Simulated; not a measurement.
## Run report: CH₅BOSi, single-point calculation

- system: CH₅BOSi
- method: RKS PBE0-D4/def2-TZVPP

The geometry is a minimum found at another level. The geometry comes from this level: PBE0-D4/def2-TZVP.

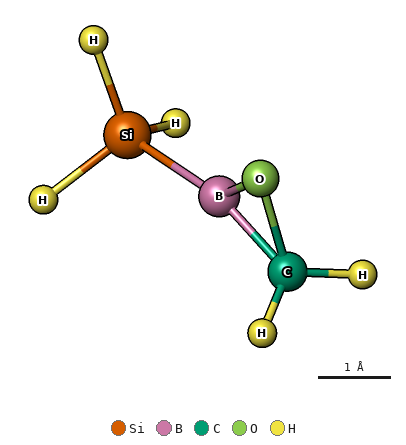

Fig. 1: The structure (ball-and-stick view, seen at a tilt).

### Key numbers

- outcome: converged
- total energy: −11712.7327 eV
- mean-field energy: −11712.6095 eV
- dispersion energy: −0.1232 eV
- SCF solution under orbital rotations: stable
- HOMO: −7.97 eV
- LUMO: −1.14 eV
- hardware: 2 threads of Arm Neoverse V2, 23 GiB of memory available, shared host
- wall time: 2.4 s (CPU time 4.5 s)
- peak memory: 0.36 GiB

### The input
```yaml
crystal:
  periodic: [false, false, false]
  atoms:
    - {symbol: Si, position_ang: [-0.641163, 1.092135, -1.047333]}
    - {symbol: B, position_ang: [0.321364, -0.169283, 0.165841]}
    - {symbol: C, position_ang: [0.503783, -1.262485, 1.206167]}
    - {symbol: O, position_ang: [1.568399, -0.498341, 0.500610]}
    - {symbol: H, position_ang: [-1.498666, 0.305755, -1.974074]}
    - {symbol: H, position_ang: [-1.517837, 1.970286, -0.227044]}
    - {symbol: H, position_ang: [0.291874, 1.934264, -1.839564]}
    - {symbol: H, position_ang: [0.498104, -2.316176, 0.943462]}
    - {symbol: H, position_ang: [0.474133, -1.056165, 2.271934]}
basis:
  gaussian: {orbitals: def2-TZVPP}
hamiltonian: {xc: pbe0, dispersion: d4}
output: {orbitals: {seedname: orbitals}}
```

Run as:
```bash
dft run in.yaml --threads 2 --pin off --events-out ev --progress --plain --max-ram 4352MiB
```

### Output
```
Functional definition: PBE0
  name "PBE0"
  cite "Adamo & Barone, J. Chem. Phys. 110, 6158 (1999) doi:10.1063/1.478522"
  cite "Perdew, Burke & Ernzerhof, Phys. Rev. Lett. 77, 3865 (1996) doi:10.1103/PhysRevLett.77.3865"
  parent pbe
  parameter a = 0.25
  parameter kappa = 0.804
  parameter beta = 0.06672455060314922
  exchange = (1 - a)*pbe_x(kappa = kappa, mu = beta*pi^2/3) + a*exact_x
  correlation = pbe_c(beta = beta)
1086 factors; their error is unknown
mean field evaluation 1: about -11708.1331 eV, gradient 4.6e1 eV
mean field evaluation 2: about -11702.2399 eV, gradient 7.2e1 eV
mean field evaluation 4: about -11712.5609 eV, gradient 4.0e0 eV
mean field evaluation 8: about -11712.5929 eV, gradient 4.7e-2 eV
mean field evaluation 16: about -11712.6095 eV, gradient 7.0e-5 eV
mean field -11712.60946826 eV, -430.4304588665 hartree, gradient 7.0e-5 eV, S^2 0.000000; 0 other end points of the search recorded, 0 dependent functions left out
reference -11712.60950090 eV, -430.4304600662 hartree; 19, 19 occupied and 186, 186 virtual orbitals, 1086 factors
Total energy: -11712.73267306 eV, -430.4349865596 hartree
```

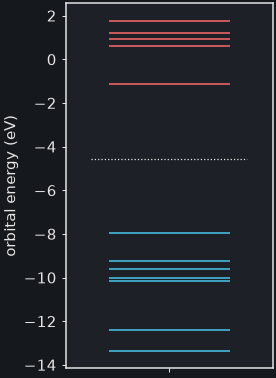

Fig. 2: Orbital energies near the frontier; the dotted line parts filled from empty levels, and levels within 0.02 eV of each other stand side by side. Highest filled −7.97 eV, lowest empty −1.14 eV, 6.83 eV apart.
